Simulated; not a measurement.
## Geometry relaxation, with input and output: YbMn₂Sb₂ (part 1 of 2)

System: YbMn₂Sb₂ (P-3m1, 5 atoms in the cell).
Method: DFT, PBE, plane-wave PAW, default files, scalar-relativistic, spin-polarised.

The structure derives from an entry of the Crystallography Open Database. It belongs to a series of runs on one base structure; here: ions relaxed at fixed cell. Figures and captions count atoms from 1; the log counts them from 0 in places.

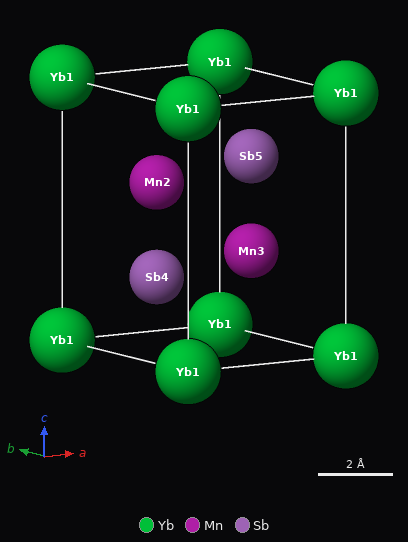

Fig. 1: The structure as given in the input (spheres-only view of the cell of the calculation, seen at an oblique angle; atoms are numbered from 1 in the order of the input).

### Input
```yaml
crystal:
  lattice:
    - [4.5220013528, 0.0, 0.0]
    - [-2.2610006764, 3.9161680474, 0.0]
    - [0.0, 0.0, 7.439]
  atoms:
    - { symbol: Yb, position: [0.0, 0.0, 0.0] }
    - { symbol: Mn, position: [0.3333333333, 0.6666666667, 0.62], spin: 5.0 }
    - { symbol: Mn, position: [0.6666666667, 0.3333333333, 0.38], spin: 5.0 }
    - { symbol: Sb, position: [0.3333333333, 0.6666666667, 0.26] }
    - { symbol: Sb, position: [0.6666666667, 0.3333333333, 0.74] }
magnetization:
  spin_polarized: true
kpoints:
  mp_grid: { grid: [9, 9, 5] }
scf:
  occupations: { method: fermi_dirac, width: 0.05 }
hamiltonian:
  xc: pbe
  pseudopotentials: { kind: paw }
output:
  forces: true
  stress: true
  populations: true
  efg:
    quadrupole_moments_barn: { Yb: 2.8, Mn: 0.33, Sb: -0.543 }
    contact_densities: true
relax:
  f_tol: 0.02
  max_steps: 60
```

Hardware: 1 thread of Arm Neoverse V2, 24 GiB of memory available, shared host.

Run as:
```bash
dft run input.yaml --threads 1 --pin off --max-ram 3072MiB --backend cpu --events-out ev --progress --plain --runs-dir out
```

### The program's output
```
Warning: output.stress: scf.convergence.dr2_threshold = 1e-7 eV (the SCF's general default) is looser than the 5e-10 eV advised for a printed stress (1e-10 eV for each atom of the cell: 5). What an SCF threshold leaves in a stress goes as its square root, and in the free energy as the threshold itself, and one threshold admits the most on a small cell: of the crystals measured, under no hybrid functional and no lock of the moments, on runs that ended without the residual-converged pass, on stresses that held no estimate of that error, the worst erred by over 100 MPa in a component at 1e-7 eV an atom and by under 5 at 1e-10. Every solve of this run answers to scf.convergence.dr2_threshold, and the tensor of one is reported: a single SCF on the reported geometry and on this run's grids (its basis.xc_grid and basis.ecutrho_ratio typed), with scf.convergence.dr2_threshold at 5e-10 eV or tighter, prints it and tightens no other solve. Else set scf.convergence.dr2_threshold to 5e-10 eV or tighter. The threshold is an SCF's pass mark: one that does not reach it within its budget of iterations ends unconverged, or closes short of it on a stop that the run arms, and scf.convergence.dr2_threshold's page says what that costs each kind of run
Yb: projections on atomic orbitals take those of the free atom [Kr 4d10] 4f14 5s2 5p6 5d0 6s2, of charge +0.00 (hamiltonian.pseudopotentials.projection_atoms); the dataset's partial waves leave at most 1.5e-4 of an orbital's norm unspanned inside its sphere
Sb, Yb: output.efg is read without spin–orbit coupling, which moves field gradients at and beside such atoms by some per cent and up to a factor of two; PAW files take it under magnetization.noncollinear and magnetization.spin_orbit
Engine: dft, aarch64-unknown-linux-gnu
Pseudopotentials: kind: paw
Pseudopotential: Yb, paw, valence charge 24, recommended cutoff 420 eV (normal), Yb.paw
Pseudopotential: Mn, paw, valence charge 15, recommended cutoff 420 eV (normal), Mn.paw
Pseudopotential: Sb, paw, valence charge 15, recommended cutoff 420 eV (normal), Sb.paw
Functional definition: PBE
  parameter kappa = 0.804
  parameter beta = 0.06672455060314922
  exchange = pbe_x(kappa = kappa, mu = beta*pi^2/3)
  correlation = pbe_c(beta = beta)
Crystal: 5 atoms, lattice volume = 131.737 Å³
Basis set: ecut = 420 eV, 2563 PW (Γ), exchange–correlation on 64×64×100 points (8 copies of the dense FFT grid, shifted against one another)
Bands: 57, of which v1, the nominal top of the filled ones, is band 42 counted from 1 (41 counted from 0)
Symmetry: 12 space group operations
Space group: P-3m1 (ITA 164), of the structure as read, at distance tolerance 5.1e-5 Å
Magnetic group: BNS 164.85 (UNI 1315), of the structure as read, at distance tolerance 5.1e-5 Å
k-points: 50 of 405
Non-local potential: Yb, projectors of the file, l = 0: 3, l = 1: 2, l = 2: 2, l = 3: 3
Non-local potential: Mn, projectors of the file, l = 0: 3, l = 1: 2, l = 2: 3, l = 3: 1
Non-local potential: Sb, projectors of the file, l = 0: 2, l = 1: 2, l = 2: 2, l = 3: 2
PAW form: soft (Blöchl's): semilocal exchange-correlation on the pseudo side does not see the compensation charge
PAW one-centre angular grid: Yb, 590 points (default); XC on 64 Gauss nodes
PAW one-centre angular grid: Mn, 590 points (default); XC on 64 Gauss nodes
PAW one-centre angular grid: Sb, 590 points (default); XC on 64 Gauss nodes
Initial density: superposition of atomic densities (chi_scale 0.1, normalization cell)
Starting moments: Σ|m| = 10 μB on 2 of 5 sites
Initial wavefunctions: pseudopotential atomic-orbital guess
Functional: x = pbe(κ = 0.804, μ = 0.2195149727645171), c = pbe(β = 0.06672455060314922)
iter 1 solved again at ethr=1.32e-3 eV; its pass at ethr=3.10e-3 eV (dr2=1.11e0 eV) is discarded
SCF iter   1: F=—  HF=-34561.209211 eV  |F-HF|=—  |Δ(HF+E_count)|=         —  Δρ=2.70e-2 (↑1.44e-2 ↓2.70e-2)  dr2=1.11e0  dr2_m=3.72e-1  M=9.545 μB ∫|m|=9.612 μB  β_m=0.30  ethr=1.32e-3  ⟨swp⟩=1.5  Hψ=30764  notcnv=0
Mixer restart at iter 1: flushing history
preconditioner: auto → Kerker (q_TF=auto, 2.531 Å⁻¹)  [metal: Δε(μ)=0.003 eV  Ē_g=6.102 eV  σ=0.050 eV  W_gap=0.01  n_scr=34 (ndim 8)  ℏωp=20.5 eV  f_vac=0.009  D(μ)=5.80/eV (n_scr^D=42)]
spin=Collinear: Kerker preconditioning applied to the charge; magnetization (m = ρ↑ − ρ↓) channel mixes plain (no charge-response kernel on spin).
SCF iter   2: F=—  HF=-34561.614942 eV  |F-HF|=—  |Δ(HF+E_count)|=   4.06e-1  Δρ=2.05e-2 (↑1.24e-2 ↓2.05e-2)  dr2=7.11e-1  dr2_m=2.46e-1  M=9.405 μB ∫|m|=9.485 μB  β_m=0.65  ethr=1.32e-3  ⟨swp⟩=2.4  Hψ=9011  notcnv=0
SCF iter   3: F=—  HF=-34562.457888 eV  |F-HF|=—  |Δ(HF+E_count)|=   8.43e-1  Δρ=1.23e-2 (↑1.23e-2 ↓1.15e-2)  dr2=5.42e-1  dr2_m=1.08e-1  M=8.788 μB ∫|m|=8.947 μB  β_m=0.62  ethr=8.46e-4  ⟨swp⟩=3.3  Hψ=11223  notcnv=0  defer=574
SCF iter   4: F=—  HF=-34562.356227 eV  |F-HF|=—  |Δ(HF+E_count)|=   1.02e-1  Δρ=1.12e-2 (↑5.46e-3 ↓1.12e-2)  dr2=1.98e-1  dr2_m=6.33e-2  M=8.646 μB ∫|m|=8.861 μB  β_m=0.81  ethr=6.45e-4  ⟨swp⟩=3.4  Hψ=11668  notcnv=0  defer=573
SCF iter   5: F=—  HF=-34562.427298 eV  |F-HF|=—  |Δ(HF+E_count)|=         —  Δρ=1.14e-2 (↑1.14e-2 ↓3.18e-3)  dr2=1.73e-1  dr2_m=2.15e-2  M=8.407 μB ∫|m|=8.696 μB  β_m=0.81  ethr=2.36e-4  ⟨swp⟩=3.6  Hψ=12769  notcnv=0  defer=464
Mixer restart at iter 5: flushing history
SCF iter   6: F=—  HF=-34562.442809 eV  |F-HF|=—  |Δ(HF+E_count)|=   1.55e-2  Δρ=9.31e-3 (↑9.31e-3 ↓3.51e-3)  dr2=1.65e-1  dr2_m=1.08e-2  M=8.430 μB ∫|m|=8.719 μB  β_m=0.62  ethr=2.05e-4  ⟨swp⟩=3.7  Hψ=12338  notcnv=0  defer=464
SCF iter   7: F=—  HF=-34562.393462 eV  |F-HF|=—  |Δ(HF+E_count)|=   4.93e-2  Δρ=2.83e-3 (↑2.83e-3 ↓7.24e-4)  dr2=1.42e-2  dr2_m=1.67e-3  M=8.453 μB ∫|m|=8.731 μB  β_m=0.81  ethr=1.96e-4  ⟨swp⟩=2.6  Hψ=10070  notcnv=0  defer=447
SCF iter   8: F=—  HF=-34562.396210 eV  |F-HF|=—  |Δ(HF+E_count)|=   2.75e-3  Δρ=1.04e-3 (↑8.36e-4 ↓1.04e-3)  dr2=2.36e-3  dr2_m=1.93e-4  M=8.475 μB ∫|m|=8.743 μB  β_m=0.62  ethr=1.69e-5  ⟨swp⟩=2.5  Hψ=11079  notcnv=0  defer=447
SCF iter   9: F=—  HF=-34562.392488 eV  |F-HF|=—  |Δ(HF+E_count)|=   3.72e-3  Δρ=7.17e-4 (↑7.17e-4 ↓4.51e-4)  dr2=2.05e-3  dr2_m=1.84e-4  M=8.492 μB ∫|m|=8.752 μB  β_m=0.67  ethr=2.80e-6  ⟨swp⟩=2.8  Hψ=11523  notcnv=0  defer=447
SCF iter  10: F=—  HF=-34562.392650 eV  |F-HF|=—  |Δ(HF+E_count)|=   1.62e-4  Δρ=1.51e-4 (↑1.44e-4 ↓1.51e-4)  dr2=3.53e-4  dr2_m=1.13e-6  M=8.498 μB ∫|m|=8.754 μB  β_m=0.71  ethr=2.44e-6  ⟨swp⟩=2.0  Hψ=9705  notcnv=0  defer=447
SCF iter  11: F=—  HF=-34562.392620 eV  |F-HF|=—  |Δ(HF+E_count)|=   3.00e-5  Δρ=1.01e-4 (↑6.77e-5 ↓1.01e-4)  dr2=7.40e-5  dr2_m=2.49e-6  M=8.493 μB ∫|m|=8.751 μB  β_m=0.86  ethr=4.20e-7  ⟨swp⟩=2.0  Hψ=8415  notcnv=0  defer=447
SCF iter  12: F=—  HF=-34562.392613 eV  |F-HF|=—  |Δ(HF+E_count)|=   6.55e-6  Δρ=6.89e-5 (↑6.89e-5 ↓5.03e-5)  dr2=1.37e-5  dr2_m=1.58e-6  M=8.490 μB ∫|m|=8.749 μB  β_m=0.93  ethr=8.81e-8  ⟨swp⟩=2.0  Hψ=9798  notcnv=0  defer=447
SCF iter  13: F=—  HF=-34562.392626 eV  |F-HF|=—  |Δ(HF+E_count)|=   1.23e-5  Δρ=2.68e-5 (↑2.37e-5 ↓2.68e-5)  dr2=3.74e-6  dr2_m=1.02e-7  M=8.490 μB ∫|m|=8.749 μB  β_m=0.96  ethr=1.63e-8  ⟨swp⟩=2.1  Hψ=9853  notcnv=0  defer=447
SCF iter  14: F=—  HF=-34562.392627 eV  |F-HF|=—  |Δ(HF+E_count)|=   1.05e-6  Δρ=1.32e-5 (↑1.32e-5 ↓1.16e-5)  dr2=1.12e-6  dr2_m=1.36e-8  M=8.490 μB ∫|m|=8.749 μB  β_m=0.98  ethr=4.45e-9  ⟨swp⟩=2.0  Hψ=9749  notcnv=0  defer=447
SCF iter  15: F=-34562.392627 eV  HF=-34562.392627 eV  |F-HF|=3.37e-7  |Δ(HF+E_count)|=   2.44e-7  Δρ=8.24e-6 (↑6.79e-6 ↓8.24e-6)  dr2=3.98e-7  dr2_m=7.19e-9  M=8.490 μB ∫|m|=8.749 μB  ethr=1.34e-9  ⟨swp⟩=2.8  Hψ=21055  notcnv=0
SCF 1 converged in 15 iterations: F = -34562.392627 eV  dr2 = 3.98e-7
  greatest PAW one-centre occupation: 1.003 electrons in one spin orbital (limit 2), on the Mn atom at site 2 (counted from 0), in its partial waves of l = 1
relax step   1: F+E_penalty+E_count = -34562.39262652 eV  Δ(F+E_penalty+E_count) = +0.000e0 eV  max|allowed force component| = 5.208e-1 eV/Å  Δτ_max = 0.0000 Å  (15 SCF iters, dr2 threshold 1.00e-5 eV, accepted)
Initial density: handed on by an earlier stage of this run
Starting moments: Σ|m| = 10 μB on 2 of 5 sites; this step starts from the density that it was given
Initial wavefunctions: those handed on with the density
iter 1 solved again at ethr=3.15e-4 eV; its pass at ethr=3.10e-3 eV (dr2=2.65e-1 eV) is discarded
SCF iter   1: F=—  HF=-34562.455682 eV  |F-HF|=—  |Δ(HF+E_count)|=         —  Δρ=8.73e-3 (↑6.76e-3 ↓8.73e-3)  dr2=2.30e-1  dr2_m=6.27e-2  M=8.876 μB ∫|m|=9.065 μB  β_m=0.30  ethr=3.15e-4  ⟨swp⟩=1.2  Hψ=20122  notcnv=0  defer=457
preconditioner: auto → Kerker (q_TF=auto, 2.531 Å⁻¹)  [metal: Δε(μ)=0.016 eV  Ē_g=5.842 eV  σ=0.050 eV  W_gap=0.08  n_scr=34 (ndim 8)  ℏωp=20.5 eV  f_vac=0.029  D(μ)=5.63/eV (n_scr^D=42)]
spin=Collinear: Kerker preconditioning applied to the charge; magnetization (m = ρ↑ − ρ↓) channel mixes plain (no charge-response kernel on spin).
SCF iter   2: F=—  HF=-34562.455519 eV  |F-HF|=—  |Δ(HF+E_count)|=   1.62e-4  Δρ=6.71e-3 (↑5.22e-3 ↓6.71e-3)  dr2=1.85e-1  dr2_m=3.64e-2  M=8.901 μB ∫|m|=9.083 μB  β_m=0.63  ethr=2.74e-4  ⟨swp⟩=2.0  Hψ=6422  notcnv=0  defer=458
SCF iter   3: F=—  HF=-34562.686297 eV  |F-HF|=—  |Δ(HF+E_count)|=   2.31e-1  Δρ=5.12e-2 (↑5.12e-2 ↓4.56e-2)  dr2=1.30e1  dr2_m=1.35e-1  M=8.166 μB ∫|m|=8.580 μB  β_m=0.35  ethr=2.20e-4  ⟨swp⟩=3.5  Hψ=10234  notcnv=0  defer=458  recentre
SCF iter   4: F=—  HF=-34562.442647 eV  |F-HF|=—  |Δ(HF+E_count)|=   2.44e-1  Δρ=2.38e-3 (↑2.38e-3 ↓2.14e-3)  dr2=5.80e-2  dr2_m=4.41e-4  M=8.942 μB ∫|m|=9.116 μB  β_m=0.36  ethr=2.20e-4  ⟨swp⟩=3.0  Hψ=11008  notcnv=0  defer=399
SCF iter   5: F=—  HF=-34562.441489 eV  |F-HF|=—  |Δ(HF+E_count)|=   1.16e-3  Δρ=2.29e-3 (↑2.29e-3 ↓2.07e-3)  dr2=4.27e-2  dr2_m=7.90e-5  M=8.911 μB ∫|m|=9.093 μB  β_m=0.28  ethr=6.90e-5  ⟨swp⟩=1.6  Hψ=6746  notcnv=0  defer=399
SCF iter   6: F=—  HF=-34562.439870 eV  |F-HF|=—  |Δ(HF+E_count)|=   1.62e-3  Δρ=1.15e-3 (↑7.94e-4 ↓1.15e-3)  dr2=6.92e-3  dr2_m=1.79e-4  M=8.859 μB ∫|m|=9.060 μB  β_m=0.40  ethr=5.08e-5  ⟨swp⟩=1.6  Hψ=6195  notcnv=0  defer=399
SCF iter   7: F=—  HF=-34562.439619 eV  |F-HF|=—  |Δ(HF+E_count)|=   2.52e-4  Δρ=8.58e-4 (↑6.17e-4 ↓8.58e-4)  dr2=3.67e-3  dr2_m=3.83e-5  M=8.851 μB ∫|m|=9.057 μB  β_m=0.41  ethr=8.24e-6  ⟨swp⟩=1.5  Hψ=5856  notcnv=0  defer=399
SCF iter   8: F=—  HF=-34562.439411 eV  |F-HF|=—  |Δ(HF+E_count)|=   2.07e-4  Δρ=5.36e-4 (↑5.36e-4 ↓1.39e-4)  dr2=5.81e-4  dr2_m=5.50e-5  M=8.826 μB ∫|m|=9.047 μB  β_m=0.51  ethr=4.37e-6  ⟨swp⟩=2.0  Hψ=7400  notcnv=0  defer=399
SCF iter   9: F=—  HF=-34562.439421 eV  |F-HF|=—  |Δ(HF+E_count)|=   9.97e-6  Δρ=2.87e-4 (↑2.87e-4 ↓1.21e-4)  dr2=2.19e-4  dr2_m=9.99e-6  M=8.829 μB ∫|m|=9.052 μB  β_m=0.65  ethr=6.91e-7  ⟨swp⟩=1.8  Hψ=6987  notcnv=0  defer=399
SCF iter  10: F=—  HF=-34562.439421 eV  |F-HF|=—  |Δ(HF+E_count)|=   8.38e-7  Δρ=1.56e-4 (↑1.56e-4 ↓9.94e-5)  dr2=9.56e-5  dr2_m=2.60e-6  M=8.831 μB ∫|m|=9.055 μB  β_m=0.72  ethr=2.60e-7  ⟨swp⟩=1.4  Hψ=5845  notcnv=0  defer=399
SCF iter  11: F=—  HF=-34562.439417 eV  |F-HF|=—  |Δ(HF+E_count)|=   3.61e-6  Δρ=1.55e-5 (↑8.56e-6 ↓1.55e-5)  dr2=1.20e-6  dr2_m=5.08e-8  M=8.833 μB ∫|m|=9.055 μB  β_m=0.69  ethr=1.14e-7  ⟨swp⟩=1.3  Hψ=5837  notcnv=0  defer=399
SCF iter  12: F=-34562.439415 eV  HF=-34562.439418 eV  |F-HF|=2.80e-6  |Δ(HF+E_count)|=   5.45e-7  Δρ=2.98e-5 (↑2.98e-5 ↓2.04e-5)  dr2=3.59e-6  dr2_m=1.14e-7  M=8.833 μB ∫|m|=9.056 μB  ethr=1.43e-9  ⟨swp⟩=2.5  Hψ=20162  notcnv=0
SCF 2 converged in 12 iterations: F = -34562.439415 eV  dr2 = 3.59e-6
relax step   2: F+E_penalty+E_count = -34562.43941476 eV  Δ(F+E_penalty+E_count) = -4.679e-2 eV  max|allowed force component| = 1.406e-1 eV/Å  Δτ_max = 0.1023 Å  (12 SCF iters, dr2 threshold 1.70e-5 eV, accepted)
SCF iter   1: F=—  HF=-34562.443247 eV  |F-HF|=—  |Δ(HF+E_count)|=         —  Δρ=1.22e-3 (↑1.22e-3 ↓9.80e-4)  dr2=4.83e-3  dr2_m=8.25e-4  M=8.797 μB ∫|m|=9.023 μB  β_m=0.65  ethr=1.63e-4  ⟨swp⟩=3.9  Hψ=11549  notcnv=0  defer=443
preconditioner: auto → Kerker (q_TF=auto, 2.128 Å⁻¹)  [metal: Δε(μ)=0.005 eV  Ē_g=5.869 eV  σ=0.050 eV  W_gap=0.02  n_scr=22 (ndim 8)  ℏωp=20.5 eV  f_vac=0.026  D(μ)=5.38/eV (n_scr^D=36)]
spin=Collinear: Kerker preconditioning applied to the charge; magnetization (m = ρ↑ − ρ↓) channel mixes plain (no charge-response kernel on spin).
SCF iter   2: F=—  HF=-34562.446169 eV  |F-HF|=—  |Δ(HF+E_count)|=   2.92e-3  Δρ=4.27e-3 (↑4.27e-3 ↓2.84e-3)  dr2=7.71e-2  dr2_m=1.08e-3  M=8.758 μB ∫|m|=9.016 μB  β_m=0.30  ethr=5.75e-6  ⟨swp⟩=2.0  Hψ=10878  notcnv=0  defer=443
SCF iter   3: F=—  HF=-34562.443525 eV  |F-HF|=—  |Δ(HF+E_count)|=   2.64e-3  Δρ=1.66e-3 (↑1.66e-3 ↓1.11e-3)  dr2=7.88e-3  dr2_m=3.83e-4  M=8.803 μB ∫|m|=9.021 μB  β_m=0.10  ethr=5.75e-6  ⟨swp⟩=2.3  Hψ=10443  notcnv=0  defer=443
SCF iter   4: F=—  HF=-34562.442883 eV  |F-HF|=—  |Δ(HF+E_count)|=   6.43e-4  Δρ=6.55e-4 (↑6.55e-4 ↓5.70e-4)  dr2=2.02e-3  dr2_m=1.78e-4  M=8.793 μB ∫|m|=9.018 μB  β_m=0.25  ethr=5.75e-6  ⟨swp⟩=1.8  Hψ=6030  notcnv=0  defer=443
SCF iter   5: F=—  HF=-34562.442779 eV  |F-HF|=—  |Δ(HF+E_count)|=   1.04e-4  Δρ=2.61e-4 (↑2.56e-4 ↓2.61e-4)  dr2=5.89e-4  dr2_m=5.66e-5  M=8.783 μB ∫|m|=9.011 μB  β_m=0.34  ethr=2.41e-6  ⟨swp⟩=1.8  Hψ=6422  notcnv=0  defer=443
SCF iter   6: F=—  HF=-34562.442686 eV  |F-HF|=—  |Δ(HF+E_count)|=   9.25e-5  Δρ=1.10e-4 (↑1.10e-4 ↓1.02e-4)  dr2=3.49e-5  dr2_m=1.48e-6  M=8.781 μB ∫|m|=9.007 μB  β_m=0.54  ethr=7.02e-7  ⟨swp⟩=2.0  Hψ=6928  notcnv=0  defer=443
SCF iter   7: F=—  HF=-34562.442710 eV  |F-HF|=—  |Δ(HF+E_count)|=   2.34e-5  Δρ=1.31e-4 (↑1.31e-4 ↓9.81e-5)  dr2=8.84e-5  dr2_m=5.25e-7  M=8.783 μB ∫|m|=9.009 μB  β_m=0.54  ethr=4.16e-8  ⟨swp⟩=2.1  Hψ=9860  notcnv=0  defer=443
SCF iter   8: F=—  HF=-34562.442704 eV  |F-HF|=—  |Δ(HF+E_count)|=   5.27e-6  Δρ=2.91e-5 (↑1.89e-5 ↓2.91e-5)  dr2=1.40e-6  dr2_m=4.03e-7  M=8.785 μB ∫|m|=9.010 μB  β_m=0.77  ethr=4.16e-8  ⟨swp⟩=1.9  Hψ=6292  notcnv=0  defer=443
SCF iter   9: F=—  HF=-34562.442709 eV  |F-HF|=—  |Δ(HF+E_count)|=   4.73e-6  Δρ=6.60e-5 (↑6.60e-5 ↓3.48e-5)  dr2=1.21e-5  dr2_m=5.83e-7  M=8.787 μB ∫|m|=9.011 μB  β_m=0.77  ethr=1.67e-9  ⟨swp⟩=2.4  Hψ=10260  notcnv=0  defer=443
SCF iter  10: F=—  HF=-34562.442708 eV  |F-HF|=—  |Δ(HF+E_count)|=   9.62e-7  Δρ=5.46e-6 (↑5.46e-6 ↓2.62e-6)  dr2=5.83e-8  dr2_m=6.94e-9  M=8.787 μB ∫|m|=9.011 μB  β_m=0.88  ethr=1.67e-9  ⟨swp⟩=2.0  Hψ=8578  notcnv=0  defer=443
SCF iter  11: F=—  HF=-34562.442708 eV  |F-HF|=—  |Δ(HF+E_count)|=   7.56e-8  Δρ=1.45e-5 (↑1.45e-5 ↓1.40e-5)  dr2=1.27e-6  dr2_m=3.80e-8  M=8.786 μB ∫|m|=9.011 μB  β_m=0.88  ethr=6.94e-11  ⟨swp⟩=2.0  Hψ=9890  notcnv=0  defer=443
SCF iter  12: F=-34562.442708 eV  HF=-34562.442708 eV  |F-HF|=1.42e-7  |Δ(HF+E_count)|=   3.80e-8  Δρ=5.16e-6 (↑3.63e-6 ↓5.16e-6)  dr2=1.28e-7  dr2_m=6.44e-9  M=8.786 μB ∫|m|=9.011 μB  ethr=6.94e-11  ⟨swp⟩=2.5  Hψ=17049  notcnv=0
SCF 3 converged in 12 iterations: F = -34562.442708 eV  dr2 = 1.28e-7
```

The run behind this (5 atoms in its input) took 4 min of wall time on one thread of Arm Neoverse V2. The machine was shared, so the time is rough. The program was a development build.
